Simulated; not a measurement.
# BrH3O3Zr: single points with varied inputs, part 2 of 2

Gaussian basis; the settings change from run to run.

## 7. BLYP/cc-pVTZ-DK

This run has charge -1, multiplicity 2, restricted open-shell orbitals, atoms shaken by 0.15 Å, finite nuclei, the search for lower states set to light.

in.yaml reads:

```yaml
crystal:
  periodic: [false, false, false]
  atoms:
    - {symbol: O, position_ang: [-0.692725, 1.598166, -0.380230]}
    - {symbol: Zr, position_ang: [-0.255615, 0.213862, 0.079939]}
    - {symbol: O, position_ang: [-0.992009, -1.536217, -0.446871]}
    - {symbol: O, position_ang: [1.762273, -0.012257, -0.035966]}
    - {symbol: Br, position_ang: [-0.595421, -0.474801, 2.986563]}
    - {symbol: H, position_ang: [-1.039215, 2.084791, -0.825777]}
    - {symbol: H, position_ang: [-0.746464, -2.373802, -1.331594]}
    - {symbol: H, position_ang: [2.838406, 0.049885, -0.144908]}
basis:
  gaussian: {orbitals: cc-pVTZ-DK, nuclear_model: gaussian}
total_charge: -1
magnetization: {spin_polarized: false, initial_magnetization: 1}
hamiltonian: {xc: {name: BLYP}}
scf: {lower_state_search: light}
output: {forces: true}
```

Command:

```bash
dft run in.yaml --threads 4 --pin off --events-out ev --progress --plain --max-ram 10444MiB
```

Output, shortened:

```text
Functional definition: BLYP
  name "BLYP"
  cite "Becke, Phys. Rev. A 38, 3098 (1988) doi:10.1103/PhysRevA.38.3098"
  cite "Lee, Yang & Parr, Phys. Rev. B 37, 785 (1988) doi:10.1103/PhysRevB.37.785"
[...]
1598 factors; their error is unknown
[...]
mean field -175035.93358357 eV, -6432.4519155791 hartree, gradient 1.4e-5 eV, S^2 0.750000; 7 other end points of the search recorded, 0 dependent functions left out
[...]
reference -175035.93395711 eV, -6432.4519293065 hartree; 52, 51 occupied and 200, 201 virtual orbitals, 1598 factors
Total energy: -175035.93395711 eV, -6432.4519293065 hartree
Relativity: scalar
Atom 0 at    -0.692725     1.598166    -0.380230 Å, force     3.051865     8.089089     6.032084 eV/Å
Atom 1 at    -0.255615     0.213862     0.079939 Å, force    10.336282   -25.832835    10.479782 eV/Å
Atom 2 at    -0.992009    -1.536217    -0.446871 Å, force     0.158789    -3.935079    -4.330526 eV/Å
Atom 3 at     1.762273    -0.012257    -0.035966 Å, force     3.091759     0.419495    -0.383564 eV/Å
Atom 4 at    -0.595421    -0.474801     2.986563 Å, force     0.022861     0.472513    -0.704158 eV/Å
Atom 5 at    -1.039215     2.084791    -0.825777 Å, force   -11.666093    17.224589   -15.036989 eV/Å
Atom 6 at    -0.746464    -2.373802    -1.331594 Å, force    -0.997828     3.606603     3.600654 eV/Å
Atom 7 at     2.838406     0.049885    -0.144908 Å, force    -3.997635    -0.044374     0.342718 eV/Å
Dipole moment:     0.276437     0.240492    -0.008289 e Å
```

Wall time 29 s (4 threads of Arm Neoverse V1, shared host); peak memory 0.65 GiB.

Largest force 29.732 eV/Å.

## 8. r2SCAN50/STO-3G

Set apart from the defaults: D4 dispersion.

in.yaml reads:

```yaml
crystal:
  periodic: [false, false, false]
  atoms:
    - {symbol: O, position_ang: [-0.793109, 1.616789, -0.353342]}
    - {symbol: Zr, position_ang: [-0.061566, -0.026463, 0.289868]}
    - {symbol: O, position_ang: [-0.839938, -1.497607, -0.647701]}
    - {symbol: O, position_ang: [1.834034, -0.032672, 0.053609]}
    - {symbol: Br, position_ang: [-0.587310, -0.252680, 2.767203]}
    - {symbol: H, position_ang: [-1.308784, 2.274059, -0.810838]}
    - {symbol: H, position_ang: [-0.977827, -2.290339, -1.157403]}
    - {symbol: H, position_ang: [2.734501, 0.208902, -0.141398]}
basis:
  gaussian: {orbitals: STO-3G}
hamiltonian: {xc: {name: r2SCAN50}, dispersion: d4}
output: {forces: true}
```

Same command.

Output, shortened:

```text
Functional definition: r2SCAN50
  name "r2SCAN50"
  cite "Bursch, Neugebauer, Ehlert & Grimme, J. Chem. Phys. 156, 134105 (2022) doi:10.1063/5.0086040"
  cite "Furness, Kaplan, Ning, Perdew & Sun, J. Phys. Chem. Lett. 11, 8208 (2020) doi:10.1021/acs.jpclett.0c02405"
  cite "Furness, Kaplan, Ning, Perdew & Sun, J. Phys. Chem. Lett. 11, 9248 (2020) doi:10.1021/acs.jpclett.0c03077"
  parent r2scan
[...]
767 factors; integrals over basis functions are off by at most 6.0e-5 eV
[...]
mean field -170775.64190226 eV, -6275.8890840204 hartree, gradient 2.3e-5 eV, S^2 0.000000; 0 other end points of the search recorded, 0 dependent functions left out
[...]
reference -170775.64190629 eV, -6275.8890841685 hartree; 51, 51 occupied and 12, 12 virtual orbitals, 767 factors
Total energy: -170775.70557112 eV, -6275.8914238079 hartree
Atom 0 at    -0.793109     1.616789    -0.353342 Å, force     2.026009    -3.454842     1.915142 eV/Å
Atom 1 at    -0.061566    -0.026463     0.289868 Å, force     0.175017     0.075481    -0.822799 eV/Å
Atom 2 at    -0.839938    -1.497607    -0.647701 Å, force     1.209538     3.545666     2.381031 eV/Å
Atom 3 at     1.834034    -0.032672     0.053609 Å, force    -4.324900    -0.559563     0.831928 eV/Å
Atom 4 at    -0.587310    -0.252680     2.767203 Å, force     0.337017     0.144967    -1.588120 eV/Å
Atom 5 at    -1.308784     2.274059    -0.810838 Å, force    -1.130106     1.431099    -1.063249 eV/Å
Atom 6 at    -0.977827    -2.290339    -1.157403 Å, force    -0.271588    -1.735503    -1.170104 eV/Å
Atom 7 at     2.734501     0.208902    -0.141398 Å, force     1.979014     0.552696    -0.483828 eV/Å
Dipole moment:     0.187731     0.080759    -0.884287 e Å
```

Wall time 2.7 s (4 threads of Arm Neoverse V1, shared host).

Largest force 4.440 eV/Å, dipole 4.36 D.

## 9. BLYP/ANO-RCC-VTZP

Set apart from the defaults: charge +1, multiplicity 2.

Changes to in.yaml since step 8:

```diff
@@ -12,4 +12,6 @@
 basis:
-  gaussian: {orbitals: STO-3G}
-hamiltonian: {xc: {name: r2SCAN50}, dispersion: d4}
+  gaussian: {orbitals: ANO-RCC-VTZP}
+total_charge: 1
+magnetization: {spin_polarized: true, initial_magnetization: 1}
+hamiltonian: {xc: {name: BLYP}}
 output: {forces: true}
```

Same command.

Output, shortened:

```text
Functional definition: BLYP
  name "BLYP"
  cite "Becke, Phys. Rev. A 38, 3098 (1988) doi:10.1103/PhysRevA.38.3098"
  cite "Lee, Yang & Parr, Phys. Rev. B 37, 785 (1988) doi:10.1103/PhysRevB.37.785"
[...]
1802 factors; their error is unknown
[...]
mean field -175037.24520771 eV, -6432.5001168772 hartree, gradient 5.3e-6 eV, S^2 0.753266; 20 other end points of the search recorded, 0 dependent functions left out
[...]
reference -175037.24565503 eV, -6432.5001333159 hartree; 51, 50 occupied and 192, 193 virtual orbitals, 1802 factors
Total energy: -175037.24565503 eV, -6432.5001333159 hartree
Relativity: scalar
Atom 0 at    -0.793109     1.616789    -0.353342 Å, force     0.207973    -0.308760     0.330319 eV/Å
Atom 1 at    -0.061566    -0.026463     0.289868 Å, force     0.252401     0.296444    -0.946888 eV/Å
Atom 2 at    -0.839938    -1.497607    -0.647701 Å, force    -0.188426     0.255333     0.332434 eV/Å
Atom 3 at     1.834034    -0.032672     0.053609 Å, force    -0.330069    -0.159864     0.256464 eV/Å
Atom 4 at    -0.587310    -0.252680     2.767203 Å, force    -0.244896    -0.176557     1.212273 eV/Å
Atom 5 at    -1.308784     2.274059    -0.810838 Å, force    -0.448878     0.692415    -0.460259 eV/Å
Atom 6 at    -0.977827    -2.290339    -1.157403 Å, force    -0.170321    -0.799483    -0.527945 eV/Å
Atom 7 at     2.734501     0.208902    -0.141398 Å, force     0.922215     0.200472    -0.196397 eV/Å
Dipole moment:     0.119420     0.030386    -0.526706 e Å
```

It took 3 min on 4 threads of Arm Neoverse V1, shared host; peak memory 1.4 GiB.

Largest force 1.249 eV/Å, ⟨S²⟩ 0.753.

## 10. PBE0-DH/cc-pVTZ-DK

Changes to in.yaml since step 9:

```diff
@@ -12,6 +12,3 @@
 basis:
-  gaussian: {orbitals: ANO-RCC-VTZP}
-total_charge: 1
-magnetization: {spin_polarized: true, initial_magnetization: 1}
-hamiltonian: {xc: {name: BLYP}}
-output: {forces: true}
+  gaussian: {orbitals: cc-pVTZ-DK}
+hamiltonian: {xc: {name: PBE0-DH}}
```

Launched as before.

Output, shortened:

```text
Functional definition: PBE0-DH
  name "PBE0-DH"
  cite "Brémond & Adamo, J. Chem. Phys. 135, 024106 (2011) doi:10.1063/1.3604569"
  cite "Perdew, Burke & Ernzerhof, Phys. Rev. Lett. 77, 3865 (1996) doi:10.1103/PhysRevLett.77.3865"
[...]
1638 factors; integrals over basis functions are off by at most 9.2e-4 eV
[...]
mean field -175005.85930015 eV, -6431.3467060485 hartree, gradient 5.3e-6 eV, S^2 0.000000; 0 other end points of the search recorded, 0 dependent functions left out
26 core orbitals not correlated: weight in the atoms' cores, before any rotation towards them, 1.000 or more for the frozen orbitals, at most 0.000 for the correlated occupied ones
reference -175005.85933586 eV, -6431.3467073608 hartree; 25, 25 occupied and 201, 201 virtual orbitals, 1638 factors
second order -43.65386268 eV of doubles, -0.00000000 eV of singles
Total energy: -175011.31606869 eV, -6431.5472385938 hartree
Relativity: scalar
```

Wall time 14 s (4 threads of Arm Neoverse V1, shared host); peak memory 0.86 GiB.

## 11. The runs in one table

| level | charge | multiplicity | geometry | functions | energy (eV) | time |
| --- | --- | --- | --- | --- | --- | --- |
| r2SCAN50/def2-TZVPD | 0 | 1 | scaled | 244 | -77517.004 | 18 s |
| B97M-V/x2c-TZVPPall | 0 | 1 | relaxed | 262 | -175005.834 | 35 s |
| wB97X-V/def2-mTZVP | 0 | 1 | scaled | 150 | -77516.240 | 34 s |
| LC-wPBE/def2-SVP | 0 | 1 | relaxed | 120 | -77498.333 | 2.1 s |
| wPBEh/def2-TZVPP | 0 | 1 | relaxed | 239 | -77512.634 | 11 s |
| BLYP/cc-pVTZ-DK | -1 | 2 | shaken | 252 | -175035.934 | 29 s |
| r2SCAN50/STO-3G | 0 | 1 | relaxed | 63 | -170775.706 | 2.7 s |
| BLYP/ANO-RCC-VTZP | 1 | 2 | relaxed | 243 | -175037.246 | 3 min |
| PBE0-DH/cc-pVTZ-DK | 0 | 1 | relaxed | 252 | -175011.316 | 14 s |

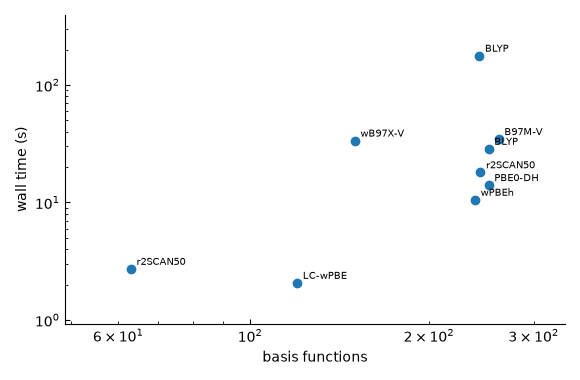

Wall time against the number of basis functions (shared host).

## 12. Results

The summary covers parts 1 to 2.

```
                                         quantity                     value
                                             runs                         9
                                         quickest   LC-wPBE/def2-SVP, 2.1 s
                                          slowest  BLYP/ANO-RCC-VTZP, 3 min
spread of total energies, same state and geometry                97513.0 eV
                  dipole, same state and geometry            3.85 to 4.40 D
```

**Reading.** BLYP/ANO-RCC-VTZP took 86 times as long as LC-wPBE/def2-SVP. The jobs differ in tasks and options as well as level. Total energies at one charge and spin differ by 97513 eV between levels, so only differences within one level mean anything. Some of these runs are scalar-relativistic and others not, which shifts the totals of all-electron atoms past neon by eV; core potentials, where a basis has them, take the core out of the total altogether. At the PBE0-D4/def2-TZVP geometry and in the same state, runs without warnings or point charges leave forces up to 4.44 eV/Å (r2SCAN50/STO-3G). At that geometry and state the dipole changes by 14 % between the lowest and highest value.
